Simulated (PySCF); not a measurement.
**M06-2X/cc-pVTZ run of N2O (nitrous oxide)**

What is the vertical ionisation energy of N2O (nitrous oxide) at M06-2X/cc-pVTZ? The job is set up through a Python script.

Program for the calculation: PySCF 2.14.0.

1 further run of the same task is left out (set aside as unsound or not needed).

**What was measured.**

From NIST CCCBDB, for the gas: dipole moment 0.17 D.

How close the calculation comes is told below.

### 1 Starting point

N2O: 3 atoms, total charge 0, spin state singlet. As SMILES, `N#[N+][O-]`. The coordinates come from a PBE0-D4/def2-TZVP relaxation.

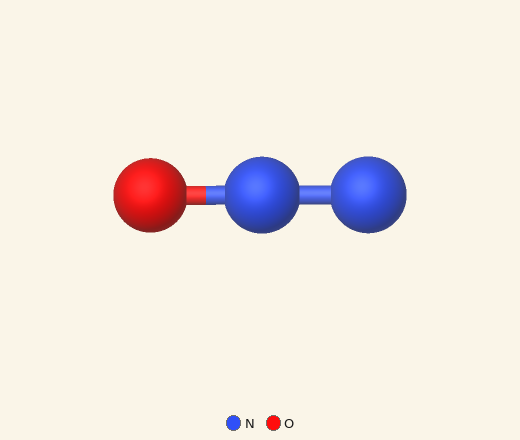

Viewed from a chosen angle; nitrogen blue, oxygen red.

### 2 A single-point energy at M06-2X/cc-pVTZ

job.py reads:

```python
from pyscf import gto, dft

mol = gto.M(
    atom='''
N     -0.966973     1.892183    -0.317285
N     -0.015874     0.031180    -0.005291
O      0.982847    -1.923363     0.322576
''',
    unit='bohr',
    spin=0,
    basis='cc-pvtz',
    verbose=4,
    max_memory=1860,
)

mf = dft.RKS(mol)
mf.xc = 'm06-2x'
mf.conv_tol = 1e-10
mf.grids.level = 5
mf.kernel()
if not mf.converged:
    mf = mf.newton().run(mf.mo_coeff, mf.mo_occ)

e_tot = mf.e_tot
print('Final energy', e_tot)
```

The run is started by

```bash
$ OMP_NUM_THREADS=1 python job.py
```

Output:

```text
PySCF version 2.14.0

[INPUT] num. atoms = 3
[INPUT] num. electrons = 22
[INPUT] charge = 0
[INPUT] spin (= nelec alpha-beta = 2S) = 0
[INPUT] symmetry False subgroup None
[INPUT] Mole.unit = bohr
[INPUT] Symbol           X                Y                Z      unit          X                Y                Z       unit  Magmom
[INPUT]  1 N     -0.511700075175   1.001300122490  -0.167899991367 AA   -0.966973000000   1.892183000000  -0.317285000000 Bohr   0.0
[INPUT]  2 N     -0.008400159046   0.016499745436  -0.002799876623 AA   -0.015874000000   0.031180000000  -0.005291000000 Bohr   0.0
[INPUT]  3 O      0.520100234221  -1.017799867927   0.170699867990 AA    0.982847000000  -1.923363000000   0.322576000000 Bohr   0.0

nuclear repulsion = 61.3478590084686
number of shells = 27
number of NR pGTOs = 126
number of NR cGTOs = 90
basis = cc-pvtz
ecp = {}

******** <class 'pyscf.dft.rks.RKS'> ********
method = RKS
initial guess = minao
damping factor = 0
level_shift factor = 0
DIIS = <class 'pyscf.scf.diis.CDIIS'>
diis_start_cycle = 1
diis_space = 8
diis_damp = 0
SCF conv_tol = 1e-10
SCF conv_tol_grad = None
SCF max_cycles = 50
direct_scf = True
direct_scf_tol = 1e-13
XC library pyscf.dft.libxc version 7.0.0
    S. Lehtola, C. Steigemann, M. J.T. Oliveira, and M. A.L. Marques.,  SoftwareX 7, 1–5 (2018)
XC functionals = m06-2x
    Y. Zhao and D. G. Truhlar.,  Theor. Chem. Acc. 120, 215 (2008)
    Y. Zhao and D. G. Truhlar.,  Theor. Chem. Acc. 120, 215 (2008)
radial grids:
    Treutler-Ahlrichs [JCP 102, 346 (1995); DOI:10.1063/1.469408] (M4) radial grids

becke partition: Becke, JCP 88, 2547 (1988); DOI:10.1063/1.454033
pruning grids: <function nwchem_prune>
grids dens level: 5
symmetrized grids: False
atomic radii adjust function: <function treutler_atomic_radii_adjust>
small_rho_cutoff = 0
Set gradient conv threshold to 1e-05
Initial guess from minao.
tot grids = 127208
init E= -185.325073395728
  HOMO = -0.347701632169634  LUMO = 0.0237993769689567  gap/eV = 10.10906
cycle= 1 E= -184.557593634539  delta_E= 0.767  |g|= 0.765  |ddm|= 1.69
  HOMO = -0.400773497109444  LUMO = -0.0315597232380229  gap/eV = 10.04682
cycle= 2 E= -184.447177234428  delta_E= 0.11  |g|= 1.15  |ddm|= 0.749
  HOMO = -0.427471504426471  LUMO = 0.0278037101437269  gap/eV = 12.38867
cycle= 3 E= -184.659619000451  delta_E= -0.212  |g|= 0.151  |ddm|= 0.461
  HOMO = -0.412890176426845  LUMO = 0.0368984216094962  gap/eV = 12.23937
cycle= 4 E= -184.662047791178  delta_E= -0.00243  |g|= 0.0969  |ddm|= 0.11
  HOMO = -0.411612471198601  LUMO = 0.0418824840661836  gap/eV = 12.34023
cycle= 5 E= -184.663805716919  delta_E= -0.00176  |g|= 0.0118  |ddm|= 0.0476
  HOMO = -0.413661534703152  LUMO = 0.0401072426579554  gap/eV = 12.34768
cycle= 6 E= -184.66383186019  delta_E= -2.61e-05  |g|= 0.00192  |ddm|= 0.00651
  HOMO = -0.413443218791255  LUMO = 0.0403945030694416  gap/eV = 12.34955
cycle= 7 E= -184.66383269898  delta_E= -8.39e-07  |g|= 0.000504  |ddm|= 0.00169
  HOMO = -0.413471276416682  LUMO = 0.0403272186704927  gap/eV = 12.34849
cycle= 8 E= -184.663832755278  delta_E= -5.63e-08  |g|= 0.000116  |ddm|= 0.000403
  HOMO = -0.413465074012072  LUMO = 0.0403308545278316  gap/eV = 12.34842
cycle= 9 E= -184.663832758147  delta_E= -2.87e-09  |g|= 1.04e-05  |ddm|= 9.23e-05
  HOMO = -0.413465462485239  LUMO = 0.0403316948682973  gap/eV = 12.34845
cycle= 10 E= -184.663832758186  delta_E= -3.83e-11  |g|= 1.78e-06  |ddm|= 1.21e-05
  HOMO = -0.413465344078695  LUMO = 0.0403315459341708  gap/eV = 12.34844
Extra cycle  E= -184.663832758186  delta_E= 1.71e-13  |g|= 2.56e-06  |ddm|= 2.3e-06
converged SCF energy = -184.663832758186
Final energy -184.66383275818555
```

Wall time 6.3 s (1 thread of AMD EPYC 9B45 (Zen 5), shared host); peak memory 0.47 GiB.

### 3 The doublet cation

run.py reads:

```python
from pyscf import gto, dft

system = gto.M(
    atom='''
N       -0.511700       1.001300      -0.167900
N       -0.008400       0.016500      -0.002800
O        0.520100      -1.017800       0.170700
''',
    spin=1,
    basis='cc-pvtz',
    charge=1,
    max_memory=1860,
    verbose=3,
)

ks = dft.UKS(system)
ks.xc = 'm06-2x'
ks.grids.level = 5
ks.conv_tol = 1e-10
ks.kernel()
if not ks.converged:
    ks = ks.newton().run(ks.mo_coeff, ks.mo_occ)

e_final = ks.e_tot
print('E = %.10f Eh' % e_final)
```

The run is started by

```bash
$ OMP_NUM_THREADS=1 python run.py
```

Output:

```text
converged SCF energy = -184.185335602779  <S^2> = 0.77309526  2S+1 = 2.0229634
E = -184.1853356028 Eh
```

Wall time 38 s (1 thread of AMD EPYC 9B45 (Zen 5), shared host); peak memory 0.48 GiB.

### 4 Outcome

Level: M06-2X/cc-pVTZ.

| quantity | value |
| --- | --- |
| singlet N2O: total energy | -184.66383 Eh |
| singlet N2O: dipole moment | 0.20 D |
| singlet N2O: HOMO energy | -11.25 eV |
| singlet N2O: LUMO energy | 1.10 eV |
| singlet N2O: HOMO–LUMO gap | 12.35 eV |
| doublet cation: total energy | -184.18534 Eh |
| doublet cation: HOMO energy (highest over α and β) | -20.97 eV |
| doublet cation: LUMO energy (lowest over α and β) | -14.78 eV |
| doublet cation: ⟨S²⟩ | 0.773 |
| vertical ionisation energy (to the doublet cation) | 13.021 eV |

**Reading.** Removing an electron at fixed nuclei costs 13.02 eV (300 kcal/mol). The negative HOMO energy of the first species, 11.25 eV, lies 1.77 eV below that difference. At M06-2X/cc-pVTZ: The measured dipole moment is 0.17 D (NIST CCCBDB); the computed value is 0.03 D (19 %) too high.
